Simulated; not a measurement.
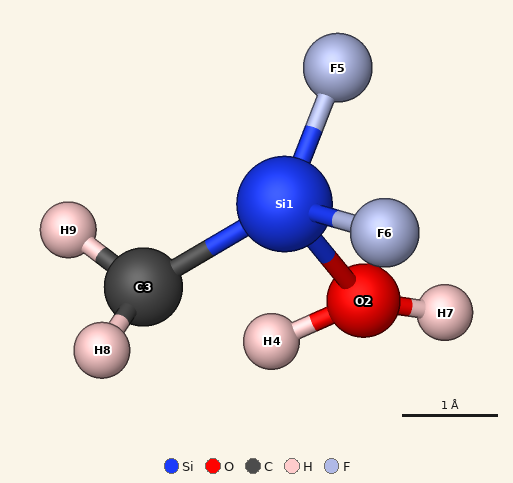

*The starting structure (ball-and-stick view, seen at a tilt; atoms are numbered from 1 in the order of the input).*

## Geometry relaxation, with input and output: CH4F2OSi

System: CH4F2OSi.
Method: RKS PBE0-D4/def2-SVP.

The input holds or restrains some coordinates. Forces given for the steps count only the free coordinates. Figures and captions count atoms from 1; the log counts them from 0 in places.

### What the program printed
```
Functional definition: PBE0
  name "PBE0"
  cite "Adamo & Barone, J. Chem. Phys. 110, 6158 (1999) doi:10.1063/1.478522"
  cite "Perdew, Burke & Ernzerhof, Phys. Rev. Lett. 77, 3865 (1996) doi:10.1103/PhysRevLett.77.3865"
  parent pbe
  parameter a = 0.25
  parameter kappa = 0.804
  parameter beta = 0.06672455060314922
  exchange = (1 - a)*pbe_x(kappa = kappa, mu = beta*pi^2/3) + a*exact_x
  correlation = pbe_c(beta = beta)
969 factors; integrals over basis functions are off by at most 4.7e-4 eV
mean field evaluation 1: about -16431.9991 eV, gradient 6.6e1 eV
mean field evaluation 2: about -16423.9853 eV, gradient 8.4e1 eV
mean field evaluation 4: about -16440.9987 eV, gradient 4.5e0 eV
mean field evaluation 8: about -16441.0418 eV, gradient 1.1e-1 eV
mean field -16441.04184466 eV, -604.1971436528 hartree, gradient 4.9e-5 eV, S^2 0.000000; 0 other end points of the search recorded, 0 dependent functions left out
the calculation of the forces begins
reference -16441.04186794 eV, -604.1971445082 hartree; 25, 25 occupied and 69, 69 virtual orbitals, 969 factors
relax step   1: F+E_penalty+E_count = -16441.18481431 eV  Δ(F+E_penalty+E_count) = +0.000e0 eV  max|allowed force component| = 9.316e-1 eV/Å  Δτ_max = 0.0000 Å  (25 SCF iters, accepted)
  distance O 1 - H 3 held at 1.075864 Å   reaction = +1.2408e-1 eV/Å
  distance Si 0 - O 1 held at 1.886310 Å   reaction = +9.1731e-1 eV/Å
  distance C 2 - H 3 held at 1.798157 Å   reaction = +3.1913e-1 eV/Å
these checks for a lower state are left out or cut short: starts, cluster_reference, orbital_swaps, neighbouring_geometries, increment
969 factors; integrals over basis functions are off by at most 4.9e-4 eV
mean field evaluation 16: about -16441.0247 eV, gradient 7.8e0 eV
mean field -16441.18509397 eV, -604.2024079680 hartree, gradient 2.5e-5 eV, S^2 0.000000; 0 other end points of the search recorded, 0 dependent functions left out
[... from here on the field's lines of each further geometry are left out, up to the last ...]
relax step   2: F+E_penalty+E_count = -16441.32667255 eV  Δ(F+E_penalty+E_count) = -1.419e-1 eV  max|allowed force component| = 5.036e-1 eV/Å  Δτ_max = 0.0857 Å  (28 SCF iters, accepted)
relax step   3: F+E_penalty+E_count = -16441.36319247 eV  Δ(F+E_penalty+E_count) = -3.652e-2 eV  max|allowed force component| = 3.522e-1 eV/Å  Δτ_max = 0.0405 Å  (26 SCF iters, accepted)
relax step   4: F+E_penalty+E_count = -16441.37421009 eV  Δ(F+E_penalty+E_count) = -1.102e-2 eV  max|allowed force component| = 2.954e-1 eV/Å  Δτ_max = 0.0339 Å  (28 SCF iters, accepted)
relax step   5: F+E_penalty+E_count = -16441.37741832 eV  Δ(F+E_penalty+E_count) = -3.208e-3 eV  max|allowed force component| = 2.513e-1 eV/Å  Δτ_max = 0.0340 Å  (25 SCF iters, accepted)
relax step   6: F+E_penalty+E_count = -16441.38321852 eV  Δ(F+E_penalty+E_count) = -5.800e-3 eV  max|allowed force component| = 3.847e-1 eV/Å  Δτ_max = 0.0568 Å  (25 SCF iters, accepted)
relax step   7: F+E_penalty+E_count = -16441.38857092 eV  Δ(F+E_penalty+E_count) = -5.352e-3 eV  max|allowed force component| = 6.205e-1 eV/Å  Δτ_max = 0.0690 Å  (28 SCF iters, accepted)
relax step   8: F+E_penalty+E_count = -16441.40944515 eV  Δ(F+E_penalty+E_count) = -2.087e-2 eV  max|allowed force component| = 3.534e-1 eV/Å  Δτ_max = 0.0566 Å  (25 SCF iters, accepted)
relax step   9: F+E_penalty+E_count = -16441.42193282 eV  Δ(F+E_penalty+E_count) = -1.249e-2 eV  max|allowed force component| = 9.963e-1 eV/Å  Δτ_max = 0.1451 Å  (29 SCF iters, accepted)
relax step  10: F+E_penalty+E_count = -16441.43896452 eV  Δ(F+E_penalty+E_count) = -1.703e-2 eV  max|allowed force component| = 2.027e-1 eV/Å  Δτ_max = 0.1333 Å  (28 SCF iters, accepted)
relax step  11: F+E_penalty+E_count = -16441.44364829 eV  Δ(F+E_penalty+E_count) = -4.684e-3 eV  max|allowed force component| = 1.351e-1 eV/Å  Δτ_max = 0.0379 Å  (25 SCF iters, accepted)
the calculation of the forces begins
reference -16441.30490704 eV, -604.2068110169 hartree; 25, 25 occupied and 69, 69 virtual orbitals, 969 factors
relax step  12: F+E_penalty+E_count = -16441.44478084 eV  Δ(F+E_penalty+E_count) = -1.133e-3 eV  max|allowed force component| = 3.336e-2 eV/Å  Δτ_max = 0.0218 Å  (26 SCF iters, accepted)
  distance O 1 - H 3 held at 1.075864 Å   reaction = -4.2919e-1 eV/Å
  distance Si 0 - O 1 held at 1.886310 Å   reaction = +1.8529e-1 eV/Å
  distance C 2 - H 3 held at 1.798157 Å   reaction = +6.0370e-2 eV/Å
969 factors; integrals over basis functions are off by at most 5.0e-4 eV
mean field evaluation 96: about -16441.3049 eV, gradient 1.1e-4 eV
```

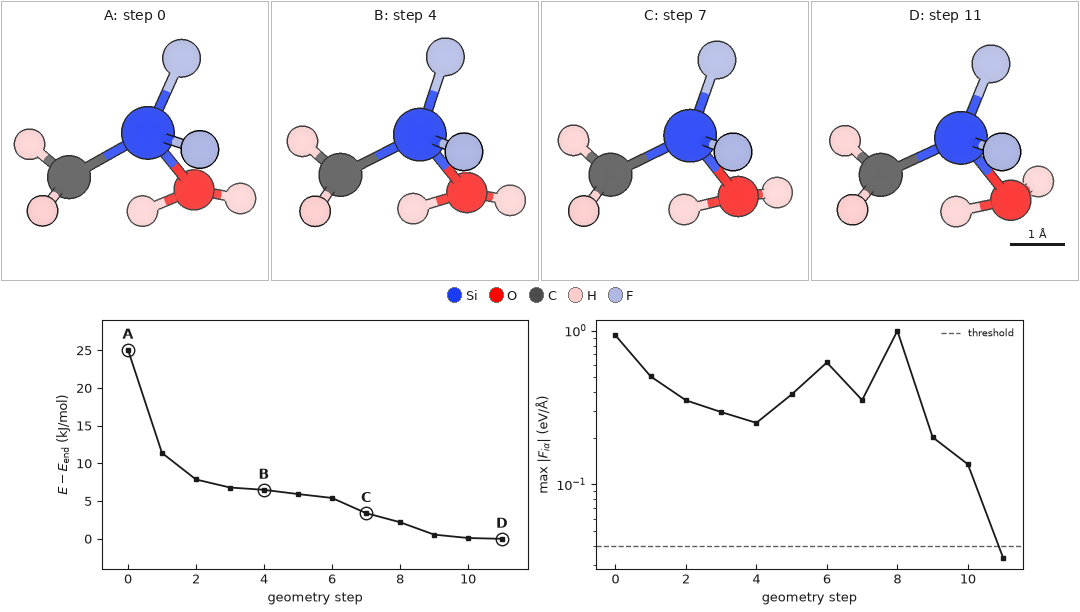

*Frames of the restrained relaxation (ball-and-stick view, seen at a tilt) above the curves, on which the letters mark them (the first geometry is step 0 here and step 1 in the log).*

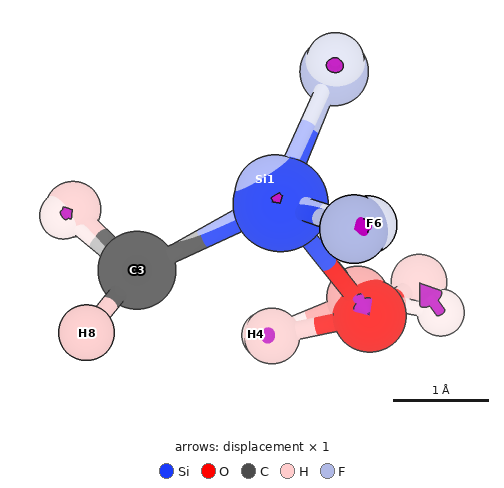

*Start (faint) and end (solid) with the displacements as pink arrows, at true length (ball-and-stick view, seen at a tilt). The two geometries are laid on each other by the best rigid fit.*

The atom that moves furthest after the best rigid fit is H7 (0.45 Å). By element the largest moves are H 0.45 Å, O 0.27 Å, F 0.21 Å, Si 0.11 Å, C 0.06 Å. Distances before and after: Si1–C3 1.793 → 1.741 Å, C3–H8 1.085 → 1.096 Å, Si1–F5 1.602 → 1.613 Å. Among the angles that change: Si1–O2–H7 141.7° → 119.9°, H4–O2–H7 131.6° → 114.9°, Si1–O2–H4 86.6° → 77.1°. The energy falls by 25.1 kJ/mol in 11 geometry steps. Largest force component: 0.93 eV/Å at the start, 0.033 eV/Å at the end. (Atoms are counted from 1 in the order of the input.)

```
mean field -16441.30488443 eV, -604.2068101861 hartree, gradient 8.6e-5 eV, S^2 0.000000; 1 other end points of the search recorded, 0 dependent functions left out
the calculation of the forces begins
reference -16441.30490704 eV, -604.2068110169 hartree; 25, 25 occupied and 69, 69 virtual orbitals, 969 factors
Total energy: -16441.44480344 eV, -604.2119521150 hartree
Atom 0 at    -0.658588     0.043403     0.402349 Å, force     0.154790     0.040492     0.016288 eV/Å
Atom 1 at     1.141760     0.350562     0.874118 Å, force    -0.232111     0.103629     0.353144 eV/Å
Atom 2 at    -0.153806    -0.636155    -1.119422 Å, force     0.044905    -0.005107     0.066425 eV/Å
Atom 3 at     1.216934    -0.016135    -0.134527 Å, force    -0.002837    -0.160753    -0.442315 eV/Å
Atom 4 at    -1.203556     1.554542     0.550447 Å, force     0.002763     0.003765     0.013495 eV/Å
Atom 5 at    -1.164422    -0.755233     1.700857 Å, force     0.019354     0.003701    -0.005188 eV/Å
Atom 6 at     1.459804     1.256954     1.004445 Å, force     0.006790     0.006075     0.002917 eV/Å
Atom 7 at    -0.223425    -1.722135    -1.252694 Å, force     0.001166    -0.004186    -0.006400 eV/Å
Atom 8 at    -0.414701    -0.075903    -2.025572 Å, force     0.005181     0.012384     0.001633 eV/Å
Dipole moment:     0.409661     0.335418     0.052982 e Å
```

### Trajectory as extended XYZ (Å, eV, eV/Å), 11 of the 12 frames kept, from step=1 to step=12
```
9
Properties=species:S:1:pos:R:3:forces:R:3 step=1 energy=-16441.18481
Si   -0.7504    0.0735    0.3484    1.8071   0.1846  -0.1721
O     1.0500    0.5228    0.6873   -0.1189   0.0011   0.0505
C    -0.1066   -0.6533   -1.1585   -0.4086   0.4008   0.8573
H     1.2773    0.0536   -0.2538   -0.4938   0.0013   0.1420
F    -1.3835    1.5202    0.6199   -0.3806   0.5293  -0.6093
F    -1.0747   -0.5827    1.7734   -0.1796  -0.8657   0.1488
H     1.6117    0.9906    1.3270   -0.0698  -0.0969  -0.1671
H    -0.1993   -1.7299   -1.2548   -0.0029  -0.5598   0.1376
H    -0.4245   -0.1949   -2.0889   -0.1531   0.4054  -0.3877
9
Properties=species:S:1:pos:R:3:forces:R:3 step=2 energy=-16441.32667
Si   -0.6955    0.0864    0.3581    0.6813   0.1611   0.1320
O     1.1005    0.5397    0.7142   -0.7810  -0.0562   0.1511
C    -0.1195   -0.6508   -1.1496   -0.1859   0.3344   0.6340
H     1.2561    0.0628   -0.2376   -0.1103  -0.2202  -0.3584
F    -1.4312    1.5081    0.5547    0.1241   0.1050  -0.3724
F    -1.1203   -0.6427    1.7326    0.1884  -0.3312  -0.1454
H     1.6898    1.0063    1.3273   -0.0567  -0.0541  -0.1177
H    -0.2238   -1.7401   -1.2235    0.0907  -0.0714   0.0946
H    -0.4561   -0.1698   -2.0762    0.0494   0.1329  -0.0177
9
Properties=species:S:1:pos:R:3:forces:R:3 step=3 energy=-16441.36319
Si   -0.6939    0.0875    0.3602    0.4186   0.3250   0.4777
O     1.1042    0.5367    0.7113   -0.7997  -0.0534   0.2042
C    -0.1459   -0.6411   -1.1288    0.0293  -0.0282  -0.0083
H     1.2537    0.0511   -0.2370   -0.1776  -0.1777  -0.3541
F    -1.4329    1.5155    0.5171    0.1945  -0.0879  -0.1748
F    -1.1186   -0.6799    1.7169    0.1943  -0.0527  -0.2036
H     1.6979    1.0084    1.3130    0.0235   0.0045  -0.0247
H    -0.2106   -1.7383   -1.1931    0.0376   0.1316  -0.0103
H    -0.4539   -0.1401   -2.0595    0.0796  -0.0613   0.0939
9
Properties=species:S:1:pos:R:3:forces:R:3 step=4 energy=-16441.37421
Si   -0.6992    0.0866    0.3639    0.4851   0.2728   0.4263
O     1.0987    0.5311    0.7217   -0.7734  -0.0599   0.1557
C    -0.1664   -0.6459   -1.1222    0.1294   0.0579  -0.0758
H     1.2279    0.0724   -0.2428   -0.0753  -0.2584  -0.3315
F    -1.4127    1.5277    0.4989    0.1055  -0.1130  -0.0623
F    -1.1024   -0.6984    1.7144    0.0820   0.0342  -0.1457
H     1.6997    1.0064    1.3132    0.0043   0.0309  -0.0389
H    -0.2069   -1.7426   -1.1885    0.0267   0.1142  -0.0131
H    -0.4387   -0.1374   -2.0586    0.0158  -0.0788   0.0853
9
Properties=species:S:1:pos:R:3:forces:R:3 step=5 energy=-16441.37742
Si   -0.7004    0.0831    0.3733    0.6548   0.0942   0.0251
O     1.1008    0.5090    0.7374   -0.8747  -0.2640  -0.0172
C    -0.1605   -0.6446   -1.1201    0.0726   0.1097   0.0744
H     1.2318    0.0741   -0.2379   -0.1505  -0.2469  -0.3204
F    -1.3987    1.5276    0.4922    0.0300   0.0341   0.0018
F    -1.1176   -0.7047    1.7112    0.0391  -0.0106   0.0252
H     1.6950    1.0273    1.2868    0.1896   0.2513   0.1828
H    -0.2031   -1.7401   -1.1945    0.0252   0.0879  -0.0104
H    -0.4474   -0.1317   -2.0485    0.0139  -0.0556   0.0388
9
Properties=species:S:1:pos:R:3:forces:R:3 step=7 energy=-16441.38857
Si   -0.7017    0.0656    0.3887    0.8483  -0.0261  -0.4543
O     1.1033    0.4378    0.7908    0.1135   0.4316   0.5511
C    -0.1643   -0.6418   -1.1195    0.0320   0.0933   0.2574
H     1.2212    0.0503   -0.2059   -0.1695  -0.1440  -0.3223
F    -1.3321    1.5374    0.4795   -0.1304   0.1854   0.1240
F    -1.1350   -0.7288    1.7072   -0.1139  -0.0586   0.2587
H     1.6647    1.1267    1.2165   -0.5828  -0.4867  -0.3658
H    -0.1959   -1.7318   -1.2238    0.0004  -0.0340   0.0064
H    -0.4602   -0.1155   -2.0334    0.0024   0.0391  -0.0551
9
Properties=species:S:1:pos:R:3:forces:R:3 step=8 energy=-16441.40945
Si   -0.6947    0.0614    0.3874    0.7379   0.0248  -0.2286
O     1.1112    0.4160    0.8013   -0.1945   0.1175   0.3923
C    -0.1623   -0.6418   -1.1197    0.0352   0.0468   0.1214
H     1.2236    0.0442   -0.2020   -0.1608  -0.1267  -0.3231
F    -1.3051    1.5433    0.4947   -0.0990   0.1217   0.0817
F    -1.1381   -0.7297    1.7078   -0.0903  -0.0365   0.1623
H     1.6201    1.1500    1.1906   -0.2329  -0.1506  -0.1687
H    -0.1992   -1.7318   -1.2270   -0.0024  -0.0184   0.0001
H    -0.4556   -0.1117   -2.0331    0.0067   0.0213  -0.0375
9
Properties=species:S:1:pos:R:3:forces:R:3 step=9 energy=-16441.42193
Si   -0.6626    0.0499    0.3938    0.1690  -0.0027   0.0653
O     1.1414    0.3582    0.8505    0.0677   1.0582   0.6453
C    -0.1625   -0.6445   -1.1247    0.0589   0.1068   0.0905
H     1.2065    0.0254   -0.1705    0.0784  -0.2084  -0.4947
F    -1.2407    1.5502    0.5242    0.0539  -0.0201   0.0195
F    -1.1609   -0.7413    1.7017    0.0340   0.0317  -0.0208
H     1.5366    1.2340    1.1068   -0.5039  -0.9963  -0.3622
H    -0.2131   -1.7335   -1.2472    0.0232   0.0294   0.0250
H    -0.4445   -0.0986   -2.0346    0.0189   0.0014   0.0321
9
Properties=species:S:1:pos:R:3:forces:R:3 step=10 energy=-16441.43897
Si   -0.6687    0.0392    0.4091    0.1629   0.2253  -0.0578
O     1.1342    0.3457    0.8712   -0.1090   0.0526   0.2547
C    -0.1637   -0.6292   -1.1169    0.0930  -0.1053   0.0261
H     1.2129   -0.0046   -0.1430   -0.1002  -0.2524  -0.3250
F    -1.2128    1.5529    0.5593    0.0209  -0.0685   0.0151
F    -1.1682   -0.7523    1.7146    0.0315  -0.0224  -0.0529
H     1.4710    1.2442    0.9912   -0.0113   0.1392   0.1051
H    -0.2158   -1.7162   -1.2474   -0.0035  -0.0227  -0.0053
H    -0.3890   -0.0798   -2.0380   -0.0843   0.0542   0.0399
9
Properties=species:S:1:pos:R:3:forces:R:3 step=11 energy=-16441.44365
Si   -0.6607    0.0460    0.4006    0.2534  -0.1009   0.0283
O     1.1408    0.3436    0.8739   -0.2294   0.1380   0.3697
C    -0.1548   -0.6372   -1.1211    0.0209   0.0766   0.0794
H     1.2164   -0.0173   -0.1368   -0.0147  -0.1408  -0.4241
F    -1.1863    1.5617    0.5560   -0.0459   0.0456  -0.0023
F    -1.1606   -0.7533    1.7017   -0.0144   0.0188  -0.0188
H     1.4380    1.2573    1.0043    0.0458  -0.0114  -0.0117
H    -0.2131   -1.7234   -1.2523   -0.0230  -0.0200  -0.0088
H    -0.4196   -0.0773   -2.0264    0.0073  -0.0061  -0.0116
9
Properties=species:S:1:pos:R:3:forces:R:3 step=12 energy=-16441.44478
Si   -0.6586    0.0434    0.4023    0.1548   0.0405   0.0163
O     1.1418    0.3506    0.8741   -0.2321   0.1036   0.3531
C    -0.1538   -0.6362   -1.1194    0.0449  -0.0051   0.0664
H     1.2169   -0.0161   -0.1345   -0.0028  -0.1608  -0.4423
F    -1.2036    1.5545    0.5504    0.0028   0.0038   0.0135
F    -1.1644   -0.7552    1.7009    0.0194   0.0037  -0.0052
H     1.4598    1.2570    1.0044    0.0068   0.0061   0.0029
H    -0.2234   -1.7221   -1.2527    0.0012  -0.0042  -0.0064
H    -0.4147   -0.0759   -2.0256    0.0052   0.0124   0.0016
```

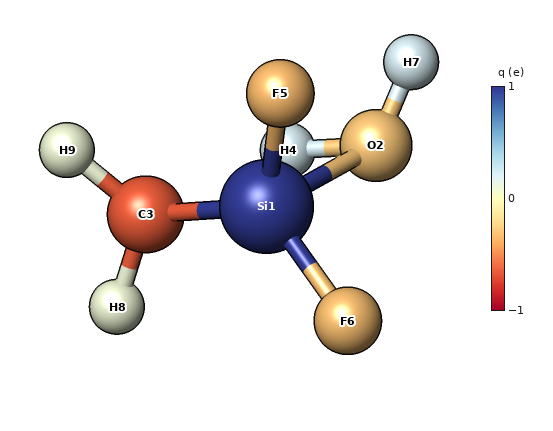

*Mulliken charges, as the colour of each atom (ball-and-stick view, seen at a tilt; atoms are numbered from 1 in the order of the input).*

By element: Si +0.97, O −0.29, C −0.65, H +0.09 to +0.22 and F −0.33 to −0.32 e.

This output came from the following input.

### Input
```yaml
crystal:
  periodic: [false, false, false]
  atoms:
    - {symbol: Si, position_ang: [-0.750400, 0.073500, 0.348400]}
    - {symbol: O, position_ang: [1.050000, 0.522800, 0.687300]}
    - {symbol: C, position_ang: [-0.106600, -0.653300, -1.158500]}
    - {symbol: H, position_ang: [1.277300, 0.053600, -0.253800]}
    - {symbol: F, position_ang: [-1.383500, 1.520200, 0.619900]}
    - {symbol: F, position_ang: [-1.074700, -0.582700, 1.773400]}
    - {symbol: H, position_ang: [1.611700, 0.990600, 1.327000]}
    - {symbol: H, position_ang: [-0.199300, -1.729900, -1.254800]}
    - {symbol: H, position_ang: [-0.424500, -0.194900, -2.088900]}
basis:
  gaussian: {orbitals: def2-SVP}
hamiltonian: {xc: pbe0, dispersion: d4}
relax: {f_tol: 0.04, max_steps: 150, escape_saddle: false, constraints: [{distance: [1, 3]}, {distance: [0, 1]}, {distance: [2, 3]}]}
```

Launched with:
```bash
dft run in.yaml --threads 4 --pin off --events-out ev --progress --plain --max-ram 9574MiB
```

### Results in brief

| quantity | value |
| --- | --- |
| outcome | converged under the restraints of the input |
| total energy | −16441.4448 eV |
| mean-field energy | −16441.3049 eV |
| dispersion energy | −0.1399 eV |
| SCF solution under orbital rotations | stable |
| largest force (length of the vector) at the end, held atoms and coordinates included | 0.471 eV/Å |
| dipole moment | 2.56 D |
| hardware | 4 threads of Arm Neoverse V2, 23 GiB of memory available, shared host |
| wall time | 13 s (CPU time 42 s) |
| peak memory | 0.19 GiB |
